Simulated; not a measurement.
**C: geometry relaxation**

C (P6₃/mmc, 4 atoms in the cell), computed with DFT PBE, scalar-relativistic, plane waves, PAW, PAW set soft_1, no spin polarisation.

The structure derives from an entry of the Crystallography Open Database. Figures and captions count atoms from 1; the log counts them from 0 in places.

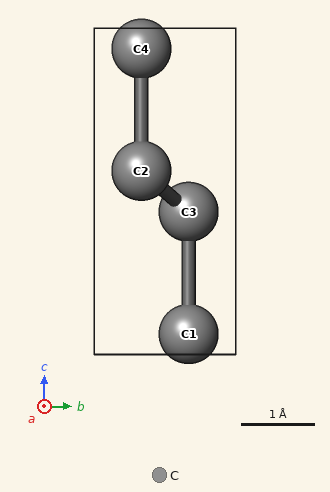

*The structure as given in the input (ball-and-stick view of the cell of the calculation, along the a axis; atoms are numbered from 1 in the order of the input).*

Near neighbours in the crystal (not all of them lie inside the picture): C has 4 C at 1.43 to 1.69 Å.

Input:
```yaml
crystal:
  lattice:
    - [2.2651448255, 0.0, 0.0]
    - [-1.1325724128, 1.9616729622, 0.0]
    - [0.0, 0.0, 4.5225881587]
  atoms:
    - { symbol: C, position: [0.3333333333, 0.6666666667, 0.0627314063] }
    - { symbol: C, position: [0.6666666667, 0.3333333333, 0.5627314063] }
    - { symbol: C, position: [0.3333333333, 0.6666666667, 0.4372685937] }
    - { symbol: C, position: [0.6666666667, 0.3333333333, 0.9372685937] }
basis:
  ecutwfc: 520.0
kpoints:
  mp_grid: { grid: [12, 12, 6] }
hamiltonian:
  xc: pbe
  pseudopotentials: { kind: paw, paw: { folder: soft_1 } }
scf:
  occupations: { method: gaussian, width: 0.05 }
output:
  forces: true
  stress: true
  eigenvalues: true
  write_density: true
  write_potential: true
  elf: true
  volumetric_format: npy
relax:
  adjacent_minimum: "off"
  f_tol: 0.01
  max_steps: 30
```

Launched with:
```bash
dft run input.yaml --threads 1 --pin off --max-ram 2048MiB --backend cpu --events-out ev --progress --plain --runs-dir out
```

What the program printed:
```
Warning: output.stress: scf.convergence.dr2_threshold = 1e-7 eV (the SCF's general default) is looser than the 4e-10 eV advised for a printed stress (1e-10 eV for each atom of the cell: 4). What an SCF threshold leaves in a stress goes as its square root, and in the free energy as the threshold itself, and one threshold admits the most on a small cell: of the crystals measured, under no hybrid functional and no lock of the moments, on runs that ended without the residual-converged pass, on stresses that held no estimate of that error, the worst erred by over 100 MPa in a component at 1e-7 eV an atom and by under 5 at 1e-10. Every solve of this run answers to scf.convergence.dr2_threshold, and the tensor of one is reported: a single SCF on the reported geometry and on this run's grids (its basis.xc_grid and basis.ecutrho_ratio typed), with scf.convergence.dr2_threshold at 4e-10 eV or tighter, prints it and tightens no other solve. Else set scf.convergence.dr2_threshold to 4e-10 eV or tighter. The threshold is an SCF's pass mark: one that does not reach it within its budget of iterations ends unconverged, or closes short of it on a stop that the run arms, and scf.convergence.dr2_threshold's page says what that costs each kind of run
Engine: dft, x86_64-unknown-linux-gnu
Pseudopotentials: kind: paw
Pseudopotential: C, paw, valence charge 4, recommended cutoff 420 eV (normal), [file]
Functional definition: PBE
  parameter kappa = 0.804
  parameter beta = 0.06672455060314922
  exchange = pbe_x(kappa = kappa, mu = beta*pi^2/3)
  correlation = pbe_c(beta = beta)
Crystal: 4 atoms, lattice volume = 20.096 Å³
Basis set: ecut = 520 eV, 551 PW (Γ), exchange–correlation on 36×36×72 points (8 copies of the dense FFT grid, shifted against one another)
Bands: 12, of which v1, the nominal top of the filled ones, is band 8 counted from 1 (7 counted from 0)
Symmetry: 24 space group operations
Space group: P63/mmc (ITA 194), of the structure as read, at distance tolerance 2.7e-5 Å
k-points: 76 of 864
Non-local potential: C, projectors of the file, l = 0: 2, l = 1: 2, l = 2: 1
PAW form: soft (Blöchl's): semilocal exchange-correlation on the pseudo side does not see the compensation charge
PAW one-centre angular grid: C, 110 points (default); XC on 64 Gauss nodes
Initial density: superposition of atomic densities (chi_scale 0.1, normalization cell)
Initial wavefunctions: pseudopotential atomic-orbital guess
Functional: x = pbe(κ = 0.804, μ = 0.2195149727645171), c = pbe(β = 0.06672455060314922)
SCF iter   1: F=—  HF=-1002.371505 eV  |F-HF|=—  |Δ(HF+E_count)|=         —  Δρ=1.81e-1  dr2=4.70e0  ethr=3.10e-3  ⟨swp⟩=5.5  Hψ=5186  notcnv=0
preconditioner: auto → none  [insulator: Δε(μ)=0.916 eV  Ē_g=18.216 eV  σ=0.050 eV  W_gap=1.00  n_scr=2 (ndim 8)  ℏωp=33.1 eV  f_vac=0.000  D(μ)=0.00/eV (n_scr^D=0)  ε∞_Penn≈4.3]
SCF iter   2: F=—  HF=-1000.662733 eV  |F-HF|=—  |Δ(HF+E_count)|=    1.71e0  Δρ=7.10e-2  dr2=6.55e-1  ethr=3.10e-3  ⟨swp⟩=2.6  Hψ=2457  notcnv=0
SCF iter   3: F=—  HF=-1000.465007 eV  |F-HF|=—  |Δ(HF+E_count)|=   1.98e-1  Δρ=6.83e-3  dr2=3.29e-3  ethr=3.10e-3  ⟨swp⟩=2.2  Hψ=1938  notcnv=0
SCF iter   4: F=—  HF=-1000.466660 eV  |F-HF|=—  |Δ(HF+E_count)|=   1.65e-3  Δρ=3.99e-4  dr2=1.19e-5  ethr=2.06e-5  ⟨swp⟩=2.4  Hψ=1848  notcnv=0
SCF iter   5: F=—  HF=-1000.466671 eV  |F-HF|=—  |Δ(HF+E_count)|=   1.13e-5  Δρ=6.06e-5  dr2=3.94e-7  ethr=7.42e-8  ⟨swp⟩=2.0  Hψ=1511  notcnv=0
SCF iter   6: F=-1000.466672 eV  HF=-1000.466672 eV  |F-HF|=9.92e-9  |Δ(HF+E_count)|=   1.30e-7  Δρ=1.02e-5  dr2=6.04e-9  ethr=2.46e-9  ⟨swp⟩=6.7  Hψ=6239  notcnv=0
SCF 1 converged in 6 iterations: F = -1000.466672 eV  dr2 = 6.04e-9
  greatest PAW one-centre occupation: 0.673 electrons in one spin orbital (limit 2), on the C atom at site 3 (counted from 0), in its partial waves of l = 0
relax step   1: F+E_penalty+E_count = -1000.46667155 eV  Δ(F+E_penalty+E_count) = +0.000e0 eV  max|allowed force component| = 1.011e-1 eV/Å  Δτ_max = 0.0000 Å  (6 SCF iters, dr2 threshold 2.50e-6 eV, accepted)
Initial density: handed on by an earlier stage of this run
Initial wavefunctions: those handed on with the density
iter 1 solved again at ethr=3.28e-8 eV; its pass at ethr=3.10e-3 eV (dr2=5.24e-6 eV) is discarded
SCF iter   1: F=—  HF=-1000.466860 eV  |F-HF|=—  |Δ(HF+E_count)|=         —  Δρ=2.23e-4  dr2=5.25e-6  ethr=3.28e-8  ⟨swp⟩=1.2  Hψ=3780  notcnv=0
preconditioner: auto → none  [insulator: Δε(μ)=0.618 eV  Ē_g=17.854 eV  σ=0.050 eV  W_gap=0.50  n_scr=2 (ndim 8)  ℏωp=33.1 eV  f_vac=0.000  D(μ)=0.05/eV (n_scr^D=0)  ε∞_Penn≈4.4]
SCF iter   2: F=—  HF=-1000.466860 eV  |F-HF|=—  |Δ(HF+E_count)|=   1.03e-8  Δρ=8.92e-5  dr2=6.71e-7  ethr=3.28e-8  ⟨swp⟩=2.0  Hψ=1447  notcnv=0
iter 3 did not close the SCF: its close was put off for the readings that it lacked (scf_convergence_deferred on its scf_iter line)
SCF iter   3: F=-1000.466860 eV  HF=-1000.466860 eV  |F-HF|=4.25e-9  |Δ(HF+E_count)|=   8.62e-8  Δρ=1.08e-5  dr2=7.62e-9  ethr=4.19e-9  ⟨swp⟩=2.5  Hψ=1483  notcnv=0
iter 4 did not close the SCF: its close was put off for the readings that it lacked (scf_convergence_deferred on its scf_iter line)
SCF iter   4: F=-1000.466860 eV  HF=-1000.466860 eV  |F-HF|=3.07e-12  |Δ(HF+E_count)|=   4.74e-9  Δρ=2.59e-7  dr2=4.99e-12  ethr=4.76e-11  ⟨swp⟩=1.9  Hψ=1215  notcnv=0
iter 5 did not close the SCF: its close was put off for the readings that it lacked (scf_convergence_deferred on its scf_iter line)
SCF iter   5: F=-1000.466860 eV  HF=-1000.466860 eV  |F-HF|=1.14e-13  |Δ(HF+E_count)|=  9.89e-12  Δρ=4.69e-8  dr2=1.10e-13  ethr=1.00e-12  ⟨swp⟩=1.2  Hψ=982  notcnv=0
iter 6 did not close the SCF: its close was put off for the readings that it lacked (scf_convergence_deferred on its scf_iter line)
SCF iter   6: F=-1000.466860 eV  HF=-1000.466860 eV  |F-HF|=1.14e-13  |Δ(HF+E_count)|=    0.00e0  Δρ=3.87e-9  dr2=1.25e-15  ethr=1.00e-12  ⟨swp⟩=1.0  Hψ=912  notcnv=0
SCF iter   7: F=-1000.466860 eV  HF=-1000.466860 eV  |F-HF|=2.27e-13  |Δ(HF+E_count)|=  1.14e-13  Δρ=7.49e-10  dr2=1.92e-17  ethr=1.00e-12  ⟨swp⟩=3.0  Hψ=2997  notcnv=0
SCF 2 converged in 7 iterations: F = -1000.466860 eV  dr2 = 1.92e-17
relax step   2: F+E_penalty+E_count = -1000.46685979 eV  Δ(F+E_penalty+E_count) = -1.882e-4 eV  max|allowed force component| = 6.929e-2 eV/Å  Δτ_max = 0.0006 Å  (7 SCF iters, dr2 threshold 6.39e-7 eV, accepted)
SCF iter   1: F=—  HF=-1000.467032 eV  |F-HF|=—  |Δ(HF+E_count)|=         —  Δρ=4.85e-4  dr2=2.54e-5  ethr=1.55e-6  ⟨swp⟩=2.0  Hψ=2880  notcnv=0
preconditioner: auto → none  [insulator: Δε(μ)=0.625 eV  Ē_g=17.850 eV  σ=0.050 eV  W_gap=0.50  n_scr=2 (ndim 8)  ℏωp=33.1 eV  f_vac=0.000  D(μ)=0.05/eV (n_scr^D=0)  ε∞_Penn≈4.4]
SCF iter   2: F=—  HF=-1000.467026 eV  |F-HF|=—  |Δ(HF+E_count)|=   6.16e-6  Δρ=1.91e-4  dr2=3.15e-6  ethr=1.59e-7  ⟨swp⟩=1.2  Hψ=1590  notcnv=0
iter 3 did not close the SCF: its close was put off for the readings that it lacked (scf_convergence_deferred on its scf_iter line)
SCF iter   3: F=-1000.467025 eV  HF=-1000.467025 eV  |F-HF|=2.03e-8  |Δ(HF+E_count)|=   4.77e-7  Δρ=2.33e-5  dr2=3.36e-8  ethr=1.97e-8  ⟨swp⟩=2.4  Hψ=1447  notcnv=0
iter 4 did not close the SCF: its close was put off for the readings that it lacked (scf_convergence_deferred on its scf_iter line)
SCF iter   4: F=-1000.467025 eV  HF=-1000.467025 eV  |F-HF|=0.00e0  |Δ(HF+E_count)|=   2.19e-8  Δρ=9.52e-7  dr2=9.64e-11  ethr=2.10e-10  ⟨swp⟩=1.7  Hψ=1166  notcnv=0
iter 5 did not close the SCF: its close was put off for the readings that it lacked (scf_convergence_deferred on its scf_iter line)
SCF iter   5: F=-1000.467025 eV  HF=-1000.467025 eV  |F-HF|=5.68e-13  |Δ(HF+E_count)|=  1.19e-11  Δρ=2.01e-7  dr2=2.76e-12  ethr=1.00e-12  ⟨swp⟩=2.0  Hψ=1408  notcnv=0
SCF iter   6: F=-1000.467025 eV  HF=-1000.467025 eV  |F-HF|=1.14e-13  |Δ(HF+E_count)|=  9.09e-13  Δρ=6.62e-9  dr2=4.68e-15  ethr=1.00e-12  ⟨swp⟩=3.9  Hψ=3516  notcnv=0
SCF 3 converged in 6 iterations: F = -1000.467025 eV  dr2 = 4.68e-15
relax step   3: F+E_penalty+E_count = -1000.46702513 eV  Δ(F+E_penalty+E_count) = -1.653e-4 eV  max|allowed force component| = 6.390e-4 eV/Å  Δτ_max = 0.0012 Å  (6 SCF iters, dr2 threshold 3.00e-7 eV, accepted)
iter 1 solved again at ethr=1.00e-12 eV; its pass at ethr=3.10e-3 eV (dr2=8.77e-12 eV) is discarded
SCF iter   1: F=—  HF=-1000.467023 eV  |F-HF|=—  |Δ(HF+E_count)|=         —  Δρ=5.24e-7  dr2=8.80e-12  ethr=1.00e-12  ⟨swp⟩=1.3  Hψ=3795  notcnv=0
preconditioner: auto → none  [insulator: Δε(μ)=0.627 eV  Ē_g=17.851 eV  σ=0.050 eV  W_gap=0.50  n_scr=2 (ndim 8)  ℏωp=33.1 eV  f_vac=0.000  D(μ)=0.05/eV (n_scr^D=0)  ε∞_Penn≈4.4]
iter 2 did not close the SCF: its close was put off for the readings that it lacked (scf_convergence_deferred on its scf_iter line)
SCF iter   2: F=-1000.467025 eV  HF=-1000.467025 eV  |F-HF|=4.09e-12  |Δ(HF+E_count)|=   1.88e-6  Δρ=2.59e-7  dr2=2.37e-12  ethr=1.00e-12  ⟨swp⟩=2.1  Hψ=1534  notcnv=0
iter 3 did not close the SCF: its close was put off for the readings that it lacked (scf_convergence_deferred on its scf_iter line)
SCF iter   3: F=-1000.467025 eV  HF=-1000.467025 eV  |F-HF|=1.59e-12  |Δ(HF+E_count)|=  2.16e-12  Δρ=1.77e-7  dr2=1.06e-12  ethr=1.00e-12  ⟨swp⟩=1.0  Hψ=912  notcnv=0
iter 4 did not close the SCF: its close was put off for the readings that it lacked (scf_convergence_deferred on its scf_iter line)
SCF iter   4: F=-1000.467025 eV  HF=-1000.467025 eV  |F-HF|=1.25e-12  |Δ(HF+E_count)|=  7.96e-13  Δρ=1.24e-7  dr2=4.92e-13  ethr=1.00e-12  ⟨swp⟩=1.0  Hψ=912  notcnv=0
iter 5 did not close the SCF: its close was put off for the readings that it lacked (scf_convergence_deferred on its scf_iter line)
SCF iter   5: F=-1000.467025 eV  HF=-1000.467025 eV  |F-HF|=1.02e-12  |Δ(HF+E_count)|=  3.41e-13  Δρ=8.82e-8  dr2=2.49e-13  ethr=1.00e-12  ⟨swp⟩=1.0  Hψ=912  notcnv=0
SCF iter   6: F=-1000.467025 eV  HF=-1000.467025 eV  |F-HF|=4.55e-13  |Δ(HF+E_count)|=  7.96e-13  Δρ=4.49e-8  dr2=6.36e-14  ethr=1.00e-12  ⟨swp⟩=2.9  Hψ=2977  notcnv=0
SCF 4 converged in 6 iterations: F = -1000.467025 eV  dr2 = 6.36e-14
relax step   4: F+E_penalty+E_count = -1000.46702513 eV  Δ(F+E_penalty+E_count) = -4.547e-13 eV  max|allowed force component| = 6.389e-4 eV/Å  Δτ_max = 0.0000 Å  (6 SCF iters, accepted)
```

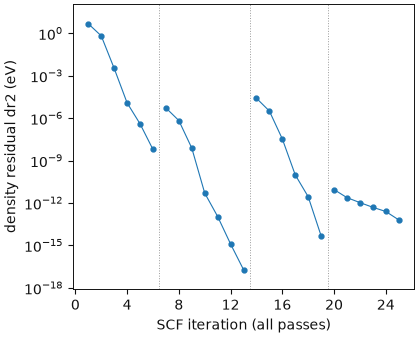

*Convergence of the self-consistent field: density residual dr2 against the SCF iteration. The dotted lines part the SCF passes of the relaxation: geometry steps, rejected trials and re-solves on a re-selected basis.*

The passes take 6, 7, 6 and 6 iterations.

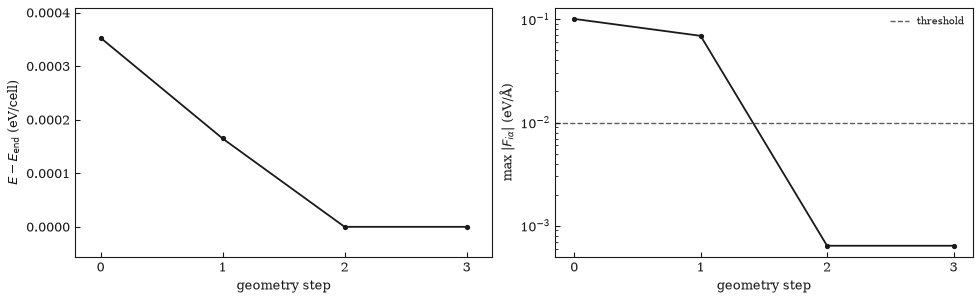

*Progress of the relaxation, step by step (the first geometry is step 0 here and step 1 in the log).*

No atom moves by more than 0.005 Å. The lattice vectors keep their values. The space group stays P6_3/mmc (No. 194). Over 3 geometry steps the energy falls by 0.4 meV per cell of the calculation. Largest force component: 0.1 eV/Å at the start, 0.00064 eV/Å at the end. (Atoms are counted from 1 in the order of the input.)

```
SCF converged after 6 iterations
Free energy (F): -1000.467025 eV
Harris-Foulkes:  -1000.467025 eV  (|F-HF|=4.55e-13)
Internal energy: -1000.466959 eV  (E = F + TS)
E sigma→0 (E₀):  -1000.466992 eV
Entropy (-TS):   -0.000066 eV (-0.016 meV/atom)
Fermi energy:    16.312609 eV
--- Per-component energies (eV) ---
  E_band       = 94.290439
  E_kinetic    = 379.825690
  E_local      = -215.705405  (includes V_loc(G=0)·N_el)
  E_nonlocal   = 95.138207
  E_hartree    = 54.810366
  E_xc         = -195.358652
  E_vxc        = -241.607670  (∫ρ·V_xc dr)
  E_paw        = -401.769592  (= ΣΔE_a)
  E_vpaw       = -32.981117  (= ΣTr[D̂ρ^β])
  E_aug_tail   = 0.000003  (compensation charges beyond the density's cutoff)
  E_ewald      = -717.407577
  E_smearing   = -0.000066  (= −TS)
  E_closure    = -0.000000  (closes the sum)
  Σ components = -1000.467025   (vs F -1000.467025, Δ=0.00e0)
--- Forces (eV/Å), atoms counted from 1 ---
  atom   1  C      0.00000000    -0.00000000    -0.00063893
  atom   2  C     -0.00000000     0.00000000    -0.00063893
  atom   3  C      0.00000000    -0.00000000     0.00063893
  atom   4  C     -0.00000000     0.00000000     0.00063893
  max |Σ_I F_I| component: 2.31e-18 eV/Å
--- Stress (GPa, compression-positive) ---
      179.048776      -0.000000      -0.000000
       -0.000000     179.048776      -0.000000
       -0.000000      -0.000000     -87.905176
  P = ⅓ Tr σ = 90.0641 GPa (900.641 kbar)
--- Band table (eV; the first three rows and the last of 76) ---
  k-point 0: bands = ["-7.7415", "-3.8964", "0.8474", "14.1019", "14.5466", "14.5466", "16.2064", "16.3125", "16.3125", "23.5294", "23.5294", "26.5485"]
  k-point 1: bands = ["-7.5902", "-4.4364", "1.6908", "11.7908", "14.6421", "14.6421", "16.1608", "16.1608", "18.5703", "23.7400", "23.7400", "26.3359"]
  k-point 2: bands = ["-7.1412", "-5.4563", "3.6159", "8.8324", "14.9151", "14.9151", "15.7805", "15.7805", "21.6602", "24.2958", "24.2958", "25.7741"]
  k-point 75: bands = ["2.5630", "2.5630", "2.5865", "2.5865", "4.7633", "4.7633", "10.5803", "10.5803", "21.4534", "21.4534", "23.1625", "23.1625"]
--- Relaxed structure (4 steps of the walk, 4 accepted, 0 SCFs on fresh bases) ---
  F+E_penalty+E_count = -1000.46702513 eV   max|allowed force component| = 6.389e-4 eV/Å
  atoms:
    - { symbol: C, position: [0.3333333333333333, 0.6666666666666665, 0.06311931870977358] }
    - { symbol: C, position: [0.6666666666666666, 0.33333333333333326, 0.5631193187097736] }
    - { symbol: C, position: [0.3333333333333333, 0.6666666666666665, 0.4368806812902264] }
    - { symbol: C, position: [0.6666666666666666, 0.33333333333333326, 0.9368806812902264] }
```

Trajectory as extended XYZ (Å, eV, eV/Å), 4 frames, from step=1 to step=4:
```
4
Lattice="2.2651 0.0000 0.0000 -1.1326 1.9617 0.0000 0.0000 0.0000 4.5226" Properties=species:S:1:pos:R:3:forces:R:3 step=1 energy=-1000.46667
C     0.0000    1.3078    0.2837    0.0000   0.0000   0.1011
C     1.1326    0.6539    2.5450    0.0000   0.0000   0.1011
C     0.0000    1.3078    1.9776    0.0000   0.0000  -0.1011
C     1.1326    0.6539    4.2389    0.0000   0.0000  -0.1011
4
Lattice="2.2651 0.0000 0.0000 -1.1326 1.9617 0.0000 0.0000 0.0000 4.5226" Properties=species:S:1:pos:R:3:forces:R:3 step=2 energy=-1000.46686
C     0.0000    1.3078    0.2843    0.0000   0.0000   0.0693
C     1.1326    0.6539    2.5456    0.0000   0.0000   0.0693
C     0.0000    1.3078    1.9770    0.0000   0.0000  -0.0693
C     1.1326    0.6539    4.2383    0.0000   0.0000  -0.0693
4
Lattice="2.2651 0.0000 0.0000 -1.1326 1.9617 0.0000 0.0000 0.0000 4.5226" Properties=species:S:1:pos:R:3:forces:R:3 step=3 energy=-1000.46703
C     0.0000    1.3078    0.2855    0.0000   0.0000  -0.0006
C     1.1326    0.6539    2.5468    0.0000   0.0000  -0.0006
C     0.0000    1.3078    1.9758    0.0000   0.0000   0.0006
C     1.1326    0.6539    4.2371    0.0000   0.0000   0.0006
4
Lattice="2.2651 0.0000 0.0000 -1.1326 1.9617 0.0000 0.0000 0.0000 4.5226" Properties=species:S:1:pos:R:3:forces:R:3 step=4 energy=-1000.46703
C     0.0000    1.3078    0.2855    0.0000   0.0000  -0.0006
C     1.1326    0.6539    2.5468    0.0000   0.0000  -0.0006
C     0.0000    1.3078    1.9758    0.0000   0.0000   0.0006
C     1.1326    0.6539    4.2371    0.0000   0.0000   0.0006
```

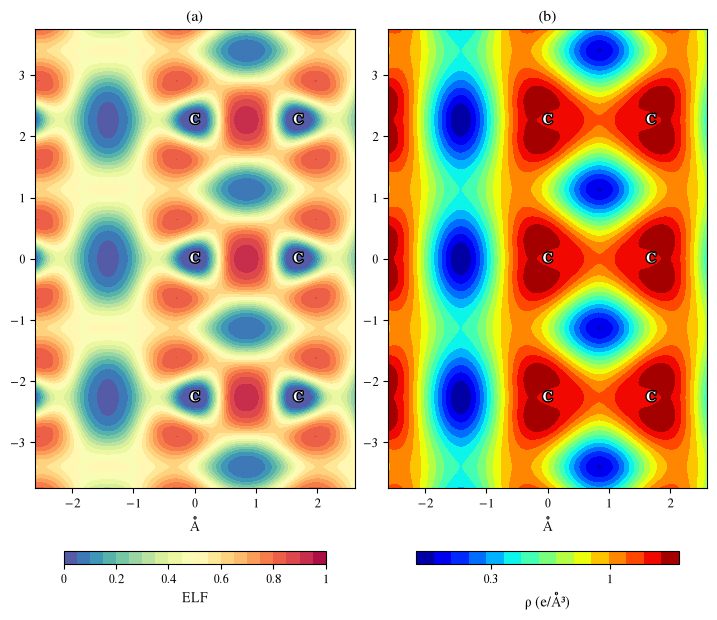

*(a) ELF; (b) valence pseudo-density on the (11̄0) plane of the conventional cell.*

Atoms in the plane: C. Away from the nuclei the density in this plane falls to 0.14 e/Å³ at its lowest. The fields are those of the smooth PAW valence density.

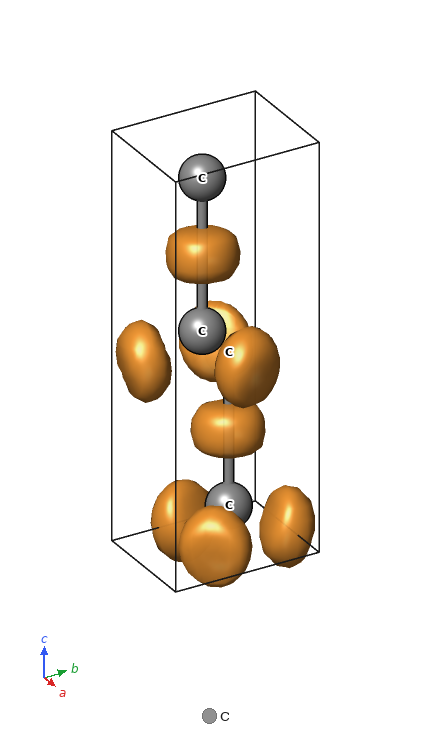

*Isosurface of the electron localisation function at 0.8 (orange), seen slightly off an axis. Core shells and regions of very low density are left out. Sticks mark near contacts. The outline is the cell set on symmetry axes.*

Summary:

| quantity | value |
| --- | --- |
| outcome | converged |
| space group (tolerance 0.01 Å) | P6₃/mmc (194) |
| electrons treated | 16 |
| free energy | −1000.4670 eV |
| Fermi energy | 16.313 eV |
| gap on the k-point mesh | none (metallic) |
| pressure | 90.06 GPa |
| final volume | 20.10 Å³ |
| largest force (length of the vector) at the end | 0.001 eV/Å |
| final cell | a = 2.265 Å, b = 2.265 Å, c = 4.523 Å, α = 90.00°, β = 90.00°, γ = 120.00° |
| hardware | 1 thread of Intel Xeon (Granite Rapids), 64 GiB of memory available, shared host |
| wall time | 3.1 s |
| peak memory | 0.34 GiB |

Remarks:

The program warns: the SCF threshold is looser than advised for the printed stress.
